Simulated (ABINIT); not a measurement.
## Run report: Ti, elastic calculation (part 1 of 2)

Ti (Fm-3m, 1 atom in the cell), computed with Kohn-Sham DFT of a periodic cell, LDA, PseudoDojo NC SR LDA v0.4.1 standard, no spin polarisation (ABINIT 10.8.3).

The structure derives from an entry of the Crystallography Open Database.

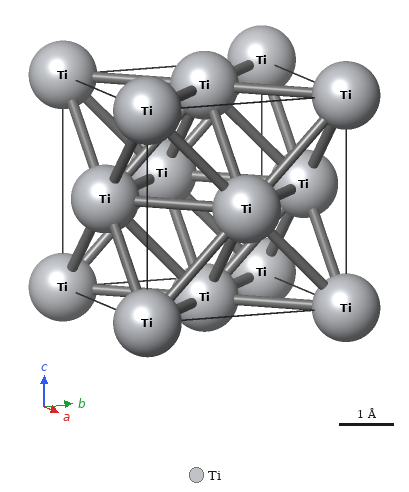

**Figure 1.** The structure as given in the input (ball-and-stick view of the cell 4 times as large as that of the calculation, set on its symmetry axes, seen slightly off an axis). An atom can appear more than once, as a periodic image.

**Input**
```
# Datasets
ndtset 2

# Pseudopotentials
pp_dirpath "./"
pseudos "Ti.upf"

# Structure
acell 2.8287941839 2.8287941839 2.8287941839 Angstrom
rprim
     0.0000000000     0.7071067812     0.7071067812
     0.7071067812     0.0000000000     0.7071067812
     0.7071067812     0.7071067812     0.0000000000
ntypat 1
znucl 22
natom 1
typat 1
chkprim 0
chksymtnons 0
tolsym 1.0e-6
xred
            0.0            0.0            0.0

# Plane-wave basis
ecut 42.0
ecutsm 0.5

# k points
ngkpt 16 16 16
nshiftk 1
shiftk 0.0 0.0 0.0

# Exchange and correlation
ixc 7

# Bands and occupations
nband 14
occopt 6
tsmear 0.1 eV

# SCF cycle
nstep 80

# Output
prteig 0
prtebands 0
prtwf 0
prtden 0
prtpot 0

# Dataset 1: ground state
kptopt1 1
tolvrs1 1.0e-15
prtwf1 1
tolwfr1 1.0e-14
nbdbuf1 4
nline1 6

# Dataset 2: response at q = 0 to atomic displacements, strain
rfphon2 1
rfstrs2 3
rfatpol2 1 1
rfdir2 1 1 1
getwfk2 1
kptopt2 2
nqpt2 1
qpt2 0.0 0.0 0.0
tolvrs2 1.0e-8
```

**File mrgddb.in**
```
merged_DDB
Ti
2
runo_DS1_DDB
runo_DS2_DDB
```

**File anaddb.abi**
```
ddb_filepath "merged_DDB"
output_file "anaddb.abo"
outdata_prefix "ana"
asr 1
chneut 0
dipdip 0
dieflag 0
enunit 0
elaflag 3
instrflag 1
eivec 1
nph1l 1
qph1l 0.0 0.0 0.0 1.0
```

Command:
```bash
mpirun --bind-to none -np 4 abinit run.abi > log 2>&1
mrgddb < mrgddb.in > mrgddb.log 2>&1
anaddb anaddb.abi > anaddb.log 2>&1
```

**Log**
```
.Version 10.8.3 of ABINIT
 DATASET    1 : space group Fm -3 m (#225); Bravais cF (face-center cubic)
================================================================================
 Values of the parameters that define the memory need for DATASET  1.
     intxc =       0    ionmov =       0      iscf =       7    lmnmax =       6
     lnmax =       6     mgfft =      32  mpssoang =       3    mqgrid =    3001
     natom =       1  nloc_mem =       1    nspden =       1   nspinor =       1
    nsppol =       1      nsym =      48    n1xccc =    2501    ntypat =       1
    occopt =       6   xclevel =       1
       mpw =        1424          nfft =       32768          nkpt =         145
================================================================================
================================================================================

 DATASET    2 : space group Fm -3 m (#225); Bravais cF (face-center cubic)
================================================================================
 Values of the parameters that define the memory need for DATASET  2 (RF).
     intxc =       0      iscf =       7    lmnmax =       6     lnmax =       6
     mgfft =      32  mpssoang =       3    mqgrid =    3001     natom =       1
  nloc_mem =       1    nspden =       1   nspinor =       1    nsppol =       1
      nsym =      48    n1xccc =    2501    ntypat =       1    occopt =       6
   xclevel =       1
      nfft =       32768          nkpt =        2052
================================================================================
================================================================================

--------------------------------------------------------------------------------
------------- Echo of variables that govern the present computation ------------
--------------------------------------------------------------------------------
 -outvars: echo values of preprocessed input variables --------
            acell      5.3456462741E+00  5.3456462741E+00  5.3456462741E+00 Bohr
              amu      4.78800000E+01
          chkprim           0
      chksymtnons           0
             ecut      4.20000000E+01 Hartree
           ecutsm      5.00000000E-01 Hartree
           getwfk1          0
           getwfk2          1
                       outvar_i_n : Printing only first  50 k-points.
              ixc           7
           jdtset        1    2
                       outvar_i_n : Printing only first  50 k-points.
           kptopt1          1
           kptopt2          2
         kptrlatt       16    0    0      0   16    0      0    0   16
          kptrlen      8.55303404E+01
            natom           1
            nband1         14
            nband2         14
           nbdbuf1          4
           nbdbuf2          2
           ndtset           2
            ngfft          32      32      32
             nkpt1        145
             nkpt2       2052
            nline1          6
            nline2          4
             nqpt1          0
             nqpt2          1
            nstep          80
             nsym          48
           ntypat           1
                       prtocc : prtvol=0, do not print more k-points.
                       prtocc : prtvol=0, do not print more k-points.
           occopt           6
        optdriver1          0
        optdriver2          1
           prtden           0
        prtebands           0
           prteig           0
            prtwf1          1
            prtwf2          0
           rfphon1          0
           rfphon2          1
           rfstrs1          0
           rfstrs2          3
            rprim      0.0000000000E+00  7.0710678120E-01  7.0710678120E-01
                       7.0710678120E-01  0.0000000000E+00  7.0710678120E-01
                       7.0710678120E-01  7.0710678120E-01  0.0000000000E+00
          spgroup         225
           tolsym      1.00000000E-06
           tolvrs1     1.00000000E-15
           tolvrs2     1.00000000E-08
           tolwfr1     1.00000000E-14
           tolwfr2     0.00000000E+00
           tsmear      3.67493222E-03 Hartree
            typat      1
                       outvars : Printing only first  50 k-points.
            znucl       22.00000

================================================================================

 chkinp: Checking input parameters for consistency, jdtset=   1.

 chkinp: Checking input parameters for consistency, jdtset=   2.

================================================================================
== DATASET  1 ==================================================================

--- !DatasetInfo
iteration_state: {dtset: 1, }
dimensions: {natom: 1, nkpt: 145, mband: 14, nsppol: 1, nspinor: 1, nspden: 1, mpw: 1424, }
cutoff_energies: {ecut:  42.0, pawecutdg:  -1.0, }
electrons: {nelect:   1.20000000E+01, charge:   0.00000000E+00, occopt:   6.00000000E+00, tsmear:   3.67493222E-03, }
meta: {optdriver: 0, ionmov: 0, optcell: 0, iscf: 7, paral_kgb: 0, }
...

 Exchange-correlation functional for the present dataset will be:
  LDA: Perdew-Wang 92 LSD fit to Ceperley-Alder data - ixc=7
  J.P.Perdew and Y.Wang, PRB 45, 13244 (1992)

 Real(R)+Recip(G) space primitive vectors, cartesian coordinates (Bohr,Bohr^-1):
 R(1)=  0.0000000  3.7799427  3.7799427  G(1)= -0.1322771  0.1322771  0.1322771
 R(2)=  3.7799427  0.0000000  3.7799427  G(2)=  0.1322771 -0.1322771  0.1322771
 R(3)=  3.7799427  3.7799427  0.0000000  G(3)=  0.1322771  0.1322771 -0.1322771
 Unit cell volume ucvol=  1.0801539E+02 bohr^3
 Angles (23,13,12)=  6.00000000E+01  6.00000000E+01  6.00000000E+01 degrees

 getcut: wavevector=  0.0000  0.0000  0.0000  ngfft=  32  32  32
         ecut(hartree)=     42.000   => boxcut(ratio)=   2.05192

--- Pseudopotential description ------------------------------------------------
- pspini: atom type   1  psp file is ./Ti.upf
  22.00000  12.00000  180309                  znucl, zion, pspdat
12 -1012 2 -1 1568                            pspcod,pspxc,lmax,lloc,mmax
     nproj     2     2     2

   1.78123585E+02                                ecore*ucvol(ha*bohr**3)
--------------------------------------------------------------------------------

================================================================================

--- !BeginCycle
iteration_state: {dtset: 1, }
solver: {iscf: 7, nstep: 80, nline: 6, wfoptalg: 0, }
tolerances: {tolwfr: 1.00E-14, tolvrs: 1.00E-15, }
...

     iter   Etot(hartree)      deltaE(h)  residm     vres2
 ETOT  1  -59.315719521875    -5.932E+01 7.901E-02 3.829E+01
 ETOT  2  -59.336942115069    -2.122E-02 7.951E-06 2.853E+01
 ETOT  3  -59.343764988257    -6.823E-03 2.846E-04 6.266E-03
 ETOT  4  -59.343767088943    -2.101E-06 8.586E-08 3.682E-04
 ETOT  5  -59.343767182253    -9.331E-08 3.255E-09 1.526E-07
 ETOT  6  -59.343767182283    -3.065E-11 1.470E-12 1.350E-08
 ETOT  7  -59.343767182286    -3.205E-12 1.122E-13 4.499E-10
 ETOT  8  -59.343767182287    -3.695E-13 9.997E-15 3.021E-12
 ETOT  9  -59.343767182286     1.116E-12 9.998E-15 7.290E-14
 ETOT 10  -59.343767182288    -2.011E-12 9.991E-15 2.252E-16

 At SCF step   10  max residual=  9.99E-15 < tolwfr=  1.00E-14 AND vres2   =  2.25E-16 < tolvrs=  1.00E-15 =>converged.

 Cartesian components of stress tensor (hartree/bohr^3)
  sigma(1 1)= -6.38450847E-06  sigma(3 2)=  0.00000000E+00
  sigma(2 2)= -6.38450847E-06  sigma(3 1)=  0.00000000E+00
  sigma(3 3)= -6.38450847E-06  sigma(2 1)=  0.00000000E+00

--- !ResultsGS
iteration_state: {dtset: 1, }
comment   : Summary of ground state results
lattice_vectors:
- [  0.0000000,   3.7799427,   3.7799427, ]
- [  3.7799427,   0.0000000,   3.7799427, ]
- [  3.7799427,   3.7799427,   0.0000000, ]
lattice_lengths: [   5.34565,    5.34565,    5.34565, ]
lattice_angles: [ 60.000,  60.000,  60.000, ] # degrees, (23, 13, 12)
lattice_volume:   1.0801539E+02
convergence: {deltae: -2.011E-12, res2:  2.252E-16, residm:  9.991E-15, diffor: null, }
etotal    :  -5.93437672E+01
entropy   :   0.00000000E+00
fermie    :   3.88595532E-01
cartesian_stress_tensor: # hartree/bohr^3
- [ -6.38450847E-06,   0.00000000E+00,   0.00000000E+00, ]
- [  0.00000000E+00,  -6.38450847E-06,   0.00000000E+00, ]
- [  0.00000000E+00,   0.00000000E+00,  -6.38450847E-06, ]
pressure_GPa:   1.8784E-01
xred      :
- [  0.0000E+00,   0.0000E+00,   0.0000E+00, Ti]
cartesian_forces: # hartree/bohr
- [ -0.00000000E+00,  -0.00000000E+00,  -0.00000000E+00, ]
force_length_stats: {min:   0.00000000E+00, max:   0.00000000E+00, mean:   0.00000000E+00, }
...

 Integrated electronic density in atomic spheres:
 ------------------------------------------------
 Atom  Sphere_radius  Integrated_density
    1        2.00000          9.58046201
================================================================================

 ----iterations are completed or convergence reached----

 Mean square residual over all n,k,spin=   42.731E-16; max=  99.909E-16
 reduced coordinates (array xred) for    1 atoms
       0.000000000000      0.000000000000      0.000000000000
 rms dE/dt=  0.0000E+00; max dE/dt=  0.0000E+00; dE/dt below (all hartree)
    1       0.000000000000      0.000000000000      0.000000000000

 cartesian coordinates (angstrom) at end:
    1      0.00000000000000     0.00000000000000     0.00000000000000

 cartesian forces (hartree/bohr) at end:
    1     -0.00000000000000    -0.00000000000000    -0.00000000000000
 frms,max,avg= 0.0000000E+00 0.0000000E+00   0.000E+00  0.000E+00  0.000E+00 h/b

 cartesian forces (eV/Angstrom) at end:
    1     -0.00000000000000    -0.00000000000000    -0.00000000000000
 frms,max,avg= 0.0000000E+00 0.0000000E+00   0.000E+00  0.000E+00  0.000E+00 e/A
 length scales=  5.345646274132  5.345646274132  5.345646274132 bohr
              =  2.828794183900  2.828794183900  2.828794183900 angstroms
 Fermi (or HOMO) energy (hartree) =   0.38860   Average Vxc (hartree)=  -0.45183
 Eigenvalues (hartree) for nkpt= 145  k points:
 kpt#   1, nband= 14, wtk=  0.00024, kpt=  0.0000  0.0000  0.0000 (reduced coord)
  -1.66827   -0.78855   -0.78855   -0.78855    0.16169    0.42171    0.42171    0.42171
   0.48805    0.48805    0.97125    1.14753    1.14753    1.14753
      occupation numbers for kpt#   1
   2.00000    2.00000    2.00000    2.00000    2.00000    0.00000    0.00000    0.00000
   0.00000    0.00000    0.00000    0.00000    0.00000    0.00000
 prteigrs : prtvol=0 or 1, do not print more k-points.

--- !EnergyTerms
iteration_state     : {dtset: 1, }
comment             : Components of total free energy in Hartree
kinetic             :  2.36037127643908E+01
hartree             :  1.15660319805256E+01
xc                  : -8.65878951254626E+00
Ewald energy        : -4.36660146577046E+01
psp_core            :  1.64905739729583E+00
local_psp           : -4.41379036819911E+01
non_local_psp       :  3.00162587869754E-01
internal            : -5.93437431221600E+01
'-kT*entropy'       : -2.40601276568056E-05
total_energy        : -5.93437671822877E+01
total_energy_eV     : -1.61482617008880E+03
band_energy         : -6.82669870209431E+00
...

 Cartesian components of stress tensor (hartree/bohr^3)
  sigma(1 1)= -6.38450847E-06  sigma(3 2)=  0.00000000E+00
  sigma(2 2)= -6.38450847E-06  sigma(3 1)=  0.00000000E+00
  sigma(3 3)= -6.38450847E-06  sigma(2 1)=  0.00000000E+00

-Cartesian components of stress tensor (GPa)         [Pressure=  1.8784E-01 GPa]
- sigma(1 1)= -1.87838724E-01  sigma(3 2)=  0.00000000E+00
- sigma(2 2)= -1.87838724E-01  sigma(3 1)=  0.00000000E+00
- sigma(3 3)= -1.87838724E-01  sigma(2 1)=  0.00000000E+00

================================================================================
== DATASET  2 ==================================================================

--- !DatasetInfo
iteration_state: {dtset: 2, }
dimensions: {natom: 1, nkpt: 2052, mband: 14, nsppol: 1, nspinor: 1, nspden: 1, mpw: 1424, }
cutoff_energies: {ecut:  42.0, pawecutdg:  -1.0, }
electrons: {nelect:   1.20000000E+01, charge:   0.00000000E+00, occopt:   6.00000000E+00, tsmear:   3.67493222E-03, }
meta: {optdriver: 1, rfphon: 1, rfstrs: 3, }
...

 mkfilename : getwfk/=0, take file _WFK from output of DATASET   1.

 Exchange-correlation functional for the present dataset will be:
  LDA: Perdew-Wang 92 LSD fit to Ceperley-Alder data - ixc=7
  J.P.Perdew and Y.Wang, PRB 45, 13244 (1992)

 Real(R)+Recip(G) space primitive vectors, cartesian coordinates (Bohr,Bohr^-1):
 R(1)=  0.0000000  3.7799427  3.7799427  G(1)= -0.1322771  0.1322771  0.1322771
 R(2)=  3.7799427  0.0000000  3.7799427  G(2)=  0.1322771 -0.1322771  0.1322771
 R(3)=  3.7799427  3.7799427  0.0000000  G(3)=  0.1322771  0.1322771 -0.1322771
 Unit cell volume ucvol=  1.0801539E+02 bohr^3
 Angles (23,13,12)=  6.00000000E+01  6.00000000E+01  6.00000000E+01 degrees
 setup1 : take into account q-point for computing boxcut.

 getcut: wavevector=  0.0000  0.0000  0.0000  ngfft=  32  32  32
         ecut(hartree)=     42.000   => boxcut(ratio)=   2.05192
```
